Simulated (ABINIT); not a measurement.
# Band structure of BN

BN, hexagonal, space group P6₃mc (No. 186); a = 2.536 Å and c = 4.199 Å. These bands were calculated in ABINIT with the LDA functional (a plane-wave cutoff of 980 eV). Dots are the computed points. Zero is the top of the valence band.

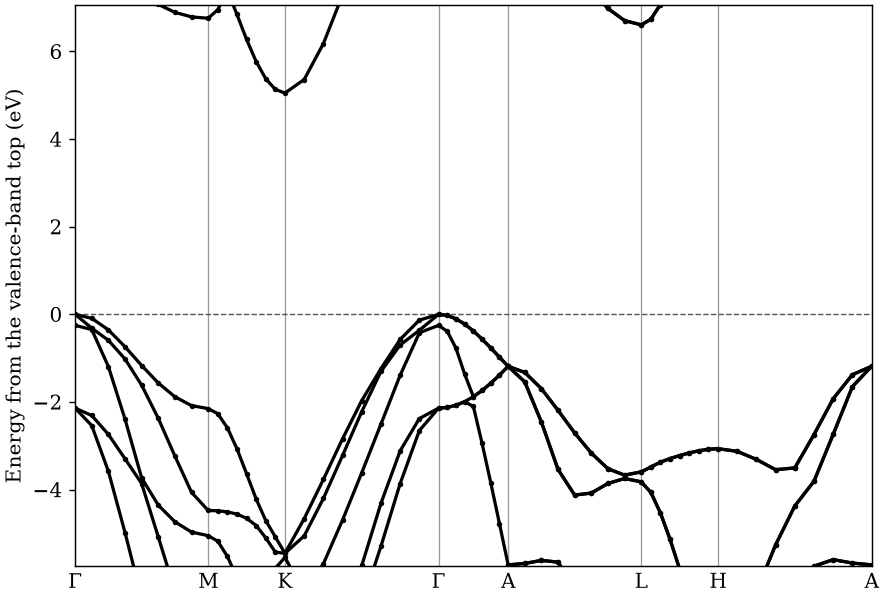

Along this path the valence-band top lies at Γ and the conduction-band bottom at K. The gap between them is 5.05 eV and indirect; the smallest vertical gap is 8.29 eV, between Γ and M (about 25 % of the way from Γ). Gaps from LDA tend to fall short of measured ones, often by a third or more.

Wall times in the study that this comes from, which may hold more runs than are used here (ABINIT, LDA, BN, 4 atoms, cutoff 36 Ha), all on 8 MPI ranks of Arm Neoverse V1, shared host:

| run | k-mesh | wall time |
| --- | --- | --- |
| SCF | 9×9×6 | 5.9 s |
| bands | – | 5.9 s |

Each time is that of one step. Some steps read the files of earlier runs, which need not all be listed here.
